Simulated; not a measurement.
# CH₈AlBSi: a spread of methods and bases, part 2 of 2

Gaussian basis; the settings change from run to run.

## Step 8: PBE/def2-TZVPD

This run has charge +1, multiplicity 2, finite nuclei, D3(BJ) with three-body dispersion.

Input file in.yaml:

```yaml
crystal:
  periodic: [false, false, false]
  atoms:
    - {symbol: B, position_ang: [-1.844720, 1.900565, -0.223632]}
    - {symbol: Al, position_ang: [-0.031823, 1.186860, 0.608962]}
    - {symbol: C, position_ang: [0.310997, -0.728648, 0.836556]}
    - {symbol: Si, position_ang: [1.075161, -1.521601, -0.668840]}
    - {symbol: H, position_ang: [-1.999465, 2.061051, -1.403389]}
    - {symbol: H, position_ang: [-2.805150, 2.183550, 0.439324]}
    - {symbol: H, position_ang: [1.118310, 2.202187, 1.047952]}
    - {symbol: H, position_ang: [-0.620438, -1.261821, 1.056972]}
    - {symbol: H, position_ang: [0.994364, -0.873432, 1.680831]}
    - {symbol: H, position_ang: [2.333416, -0.818638, -1.048289]}
    - {symbol: H, position_ang: [0.144519, -1.425427, -1.828897]}
    - {symbol: H, position_ang: [1.401929, -2.959843, -0.463549]}
basis:
  gaussian: {orbitals: def2-TZVPD, nuclear_model: gaussian}
total_charge: 1
magnetization: {spin_polarized: true, initial_magnetization: 1}
hamiltonian: {xc: {name: PBE}, dispersion: d3bjatm}
output: {forces: true}
```

On the command line:

```bash
$ dft run in.yaml --threads 2 --pin off --events-out ev --progress --plain --max-ram 4352MiB
```

The program printed:

```text
Functional definition: PBE
  name "PBE"
  cite "Perdew, Burke & Ernzerhof, Phys. Rev. Lett. 77, 3865 (1996) doi:10.1103/PhysRevLett.77.3865"
  parent pbe
  parameter kappa = 0.804
  parameter beta = 0.06672455060314922
  exchange = pbe_x(kappa = kappa, mu = beta*pi^2/3)
  correlation = pbe_c(beta = beta)
1286 factors; their error is unknown
mean field evaluation 1: about -16278.8656 eV, gradient 6.1e1 eV
mean field evaluation 2: about -16151.9247 eV, gradient 1.1e2 eV
mean field evaluation 4: about -16288.4218 eV, gradient 3.2e1 eV
mean field evaluation 8: about -16297.6827 eV, gradient 3.3e0 eV
mean field evaluation 16: about -16297.7510 eV, gradient 6.9e-3 eV
mean field evaluation 32: about -16297.7120 eV, gradient 1.4e0 eV
mean field -16297.75096865 eV, -598.9313010856 hartree, gradient 2.5e-5 eV, S^2 0.753813; 6 other end points of the search recorded, 0 dependent functions left out
the calculation of the forces begins
reference -16297.75102689 eV, -598.9313032260 hartree; 23, 22 occupied and 209, 210 virtual orbitals, 1286 factors
Total energy: -16297.98379747 eV, -598.9398573870 hartree
Atom 0 at    -1.844720     1.900565    -0.223632 Å, force    -1.763149     0.423519    -0.688267 eV/Å
Atom 1 at    -0.031823     1.186860     0.608962 Å, force     1.521721     0.065553     0.646694 eV/Å
Atom 2 at     0.310997    -0.728648     0.836556 Å, force    -0.673190    -1.124008    -0.162305 eV/Å
Atom 3 at     1.075161    -1.521601    -0.668840 Å, force     0.227566     0.475605    -1.131322 eV/Å
Atom 4 at    -1.999465     2.061051    -1.403389 Å, force     0.750592    -0.201421    -0.196377 eV/Å
Atom 5 at    -2.805150     2.183550     0.439324 Å, force     0.368948    -0.133016     0.651625 eV/Å
Atom 6 at     1.118310     2.202187     1.047952 Å, force    -0.258882     0.259147    -0.156330 eV/Å
Atom 7 at    -0.620438    -1.261821     1.056972 Å, force    -0.222431    -0.059502     0.077163 eV/Å
Atom 8 at     0.994364    -0.873432     1.680831 Å, force     0.102102     0.578858     0.454207 eV/Å
Atom 9 at     2.333416    -0.818638    -1.048289 Å, force     0.087224     0.039836     0.091541 eV/Å
Atom 10 at     0.144519    -1.425427    -1.828897 Å, force    -0.129353    -0.019713     0.031191 eV/Å
Atom 11 at     1.401929    -2.959843    -0.463549 Å, force    -0.011149    -0.304857     0.382179 eV/Å
Dipole moment:    -0.561446     0.474716     0.209105 e Å
```

It took 16 s on 2 threads of Arm Neoverse V2, shared host; peak memory 0.5 GiB.

Largest force 1.940 eV/Å, ⟨S²⟩ 0.754.

## Step 9: B3LYP/6-31G

This run has charge -1, multiplicity 2, restricted open-shell orbitals, atoms shaken by 0.08 Å.

Input file in.yaml:

```yaml
crystal:
  periodic: [false, false, false]
  atoms:
    - {symbol: B, position_ang: [-1.941572, 1.954837, -0.281897]}
    - {symbol: Al, position_ang: [0.018962, 1.265216, 0.622931]}
    - {symbol: C, position_ang: [0.423233, -0.867933, 0.843799]}
    - {symbol: Si, position_ang: [1.029198, -1.431720, -0.572484]}
    - {symbol: H, position_ang: [-2.068379, 2.192512, -1.500201]}
    - {symbol: H, position_ang: [-2.892067, 2.244626, 0.406689]}
    - {symbol: H, position_ang: [1.113919, 2.235912, 1.043536]}
    - {symbol: H, position_ang: [-0.550944, -1.421094, 1.120627]}
    - {symbol: H, position_ang: [1.022362, -0.895843, 1.775606]}
    - {symbol: H, position_ang: [2.431110, -0.866990, -1.077571]}
    - {symbol: H, position_ang: [0.103680, -1.370233, -1.759805]}
    - {symbol: H, position_ang: [1.384916, -2.959451, -0.497447]}
basis:
  gaussian: {orbitals: 6-31G}
total_charge: -1
magnetization: {spin_polarized: false, initial_magnetization: 1}
hamiltonian: {xc: {name: B3LYP}}
```

Launched as before.

The program printed:

```text
Functional definition: B3LYP
  name "B3LYP"
  cite "Stephens, Devlin, Chabalowski & Frisch, J. Phys. Chem. 98, 11623 (1994) doi:10.1021/j100096a001"
  cite "Becke, Phys. Rev. A 38, 3098 (1988) doi:10.1103/PhysRevA.38.3098"
  cite "Lee, Yang & Parr, Phys. Rev. B 37, 785 (1988) doi:10.1103/PhysRevB.37.785"
  cite "Vosko, Wilk & Nusair, Can. J. Phys. 58, 1200 (1980) doi:10.1139/p80-159"
  parameter a0 = 0.2
  parameter ax = 0.72
  parameter ac = 0.81
  exchange = (1 - a0 - ax)*slater_x + ax*b88_x + a0*exact_x
  correlation = (1 - ac)*vwn_rpa_c + ac*lyp_c
787 factors; integrals over basis functions are off by at most 2.6e-4 eV
mean field evaluation 1: about -16309.9978 eV, gradient 3.7e1 eV
mean field evaluation 2: about -16310.1322 eV, gradient 3.7e1 eV
mean field evaluation 4: about -16313.8912 eV, gradient 9.8e0 eV
mean field evaluation 8: about -16314.0169 eV, gradient 8.4e0 eV
mean field evaluation 16: about -16314.4433 eV, gradient 3.6e-2 eV
mean field evaluation 32: about -16314.4260 eV, gradient 6.0e-3 eV
mean field evaluation 64: about -16314.2763 eV, gradient 3.5e0 eV
mean field -16314.44335117 eV, -599.5447348287 hartree, gradient 1.4e-5 eV, S^2 0.750000; 5 other end points of the search recorded, 0 dependent functions left out
reference -16314.44366848 eV, -599.5447464895 hartree; 24, 23 occupied and 36, 37 virtual orbitals, 787 factors
Total energy: -16314.44366848 eV, -599.5447464895 hartree
```

It took 6.5 s on 2 threads of Arm Neoverse V2, shared host.

## Step 10: wPBEh/def2-TZVPP

This run has atoms shaken by 0.08 Å, density fitting with def2-universal-jkfit.

Input file in.yaml:

```yaml
crystal:
  periodic: [false, false, false]
  atoms:
    - {symbol: B, position_ang: [-1.699667, 1.960448, -0.149055]}
    - {symbol: Al, position_ang: [-0.060891, 1.262493, 0.736411]}
    - {symbol: C, position_ang: [0.333354, -0.706065, 0.861696]}
    - {symbol: Si, position_ang: [0.942709, -1.568499, -0.750207]}
    - {symbol: H, position_ang: [-2.036023, 2.106213, -1.545231]}
    - {symbol: H, position_ang: [-2.797329, 2.145198, 0.408437]}
    - {symbol: H, position_ang: [1.256612, 2.258849, 0.820469]}
    - {symbol: H, position_ang: [-0.590908, -1.169523, 1.024505]}
    - {symbol: H, position_ang: [1.001576, -0.901135, 1.668543]}
    - {symbol: H, position_ang: [2.423785, -0.807188, -1.006678]}
    - {symbol: H, position_ang: [0.023240, -1.359417, -1.733240]}
    - {symbol: H, position_ang: [1.428385, -3.030408, -0.515237]}
basis:
  gaussian: {orbitals: def2-TZVPP, fitting: {mean_field: def2-universal-jkfit}}
hamiltonian: {xc: {name: wPBEh}}
```

Launched as before.

The program printed:

```text
Functional definition: wPBEh
  name "wPBEh"
  cite "Heyd, Scuseria & Ernzerhof, J. Chem. Phys. 118, 8207 (2003) doi:10.1063/1.1564060"
  cite "Krukau, Vydrov, Izmaylov & Scuseria, J. Chem. Phys. 125, 224106 (2006) doi:10.1063/1.2404663"
  cite "Heyd & Scuseria, J. Chem. Phys. 120, 7274 (2004) doi:10.1063/1.1668634"
  cite "Ernzerhof & Perdew, J. Chem. Phys. 109, 3313 (1998) doi:10.1063/1.476928"
  cite "Perdew, Burke & Ernzerhof, Phys. Rev. Lett. 77, 3865 (1996) doi:10.1103/PhysRevLett.77.3865"
  parent pbe
  parameter a = 0.25
  parameter omega = 0.11/bohr
  exchange = wpbe_x - a*pbe_x_sr(omega) + a*exact_x_sr(omega)
  correlation = pbe_c
550 factors; integrals over basis functions are off by at most 1.2e0 eV
550 factors; integrals over basis functions are off by at most 1.8e-7 eV
mean field evaluation 1: about -16300.3246 eV, gradient 5.8e1 eV
mean field evaluation 2: about -16288.5368 eV, gradient 7.8e1 eV
mean field evaluation 4: about -16308.3319 eV, gradient 4.2e0 eV
mean field evaluation 8: about -16308.3923 eV, gradient 5.8e-2 eV
mean field -16308.39232177 eV, -599.3223635996 hartree, gradient 4.5e-5 eV, S^2 0.000000; 0 other end points of the search recorded, 0 dependent functions left out
reference -16308.39237779 eV, -599.3223656585 hartree; 23, 23 occupied and 235, 235 virtual orbitals, 550 factors
Total energy: -16308.39237779 eV, -599.3223656585 hartree
```

Wall time 4.1 s (2 threads of Arm Neoverse V2, shared host); peak memory 0.58 GiB.

## Step 11: The runs in one table

```tsv
level	charge	multiplicity	geometry	functions	energy (eV)	time
B97M-V/def2-TZVPD	0	1	relaxed	232	-16314.664	21 s
revPBE0/def2-SVPD	0	1	shaken	152	-16305.688	14 s
RPA/def2-TZVP	1	2	relaxed	184	-16281.045	11 s
B2GP-PLYP/ANO-RCC-VTZP	0	1	relaxed	240	-16336.162	47 s
revPBE0/def2-SVP	0	3	shaken	104	-16302.704	4.2 s
wB97X/6-31G*	0	3	shaken	84	-16309.962	3.3 s
PBE/def2-TZVPD	1	2	relaxed	232	-16297.984	16 s
B3LYP/6-31G	-1	2	shaken	60	-16314.444	6.5 s
wPBEh/def2-TZVPP	0	1	shaken	258	-16308.392	4.1 s
```

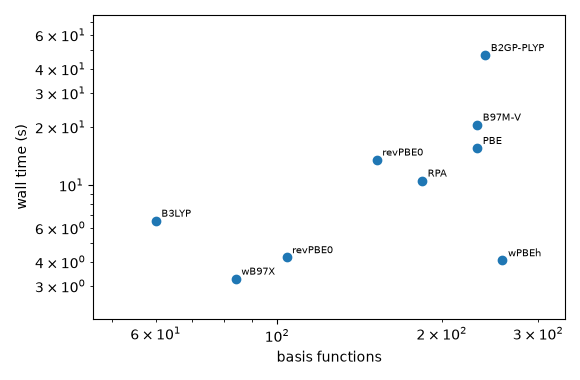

Wall time against the number of basis functions (shared host).

## Step 12: Results

The summary covers parts 1 to 2.

```
                                         quantity                         value
                                             runs                             9
                                         quickest           wB97X/6-31G*, 3.3 s
                                          slowest  B2GP-PLYP/ANO-RCC-VTZP, 47 s
spread of total energies, same state and geometry                       21.5 eV
                  dipole, same state and geometry                1.03 to 1.22 D
```

In words: Run time spans a factor of 14, from wB97X/6-31G* to B2GP-PLYP/ANO-RCC-VTZP. The jobs differ in tasks and options as well as level. Total energies at one charge and spin differ by 21 eV between levels, so only differences within one level mean anything. Some of these runs are scalar-relativistic and others not, which shifts the totals of all-electron atoms past neon by eV; core potentials, where a basis has them, take the core out of the total altogether. At the PBE0-D4/def2-TZVP geometry and in the same state, runs without warnings or point charges leave forces up to 0.27 eV/Å (B2GP-PLYP/ANO-RCC-VTZP), against 11.8 eV/Å where the atoms were moved.
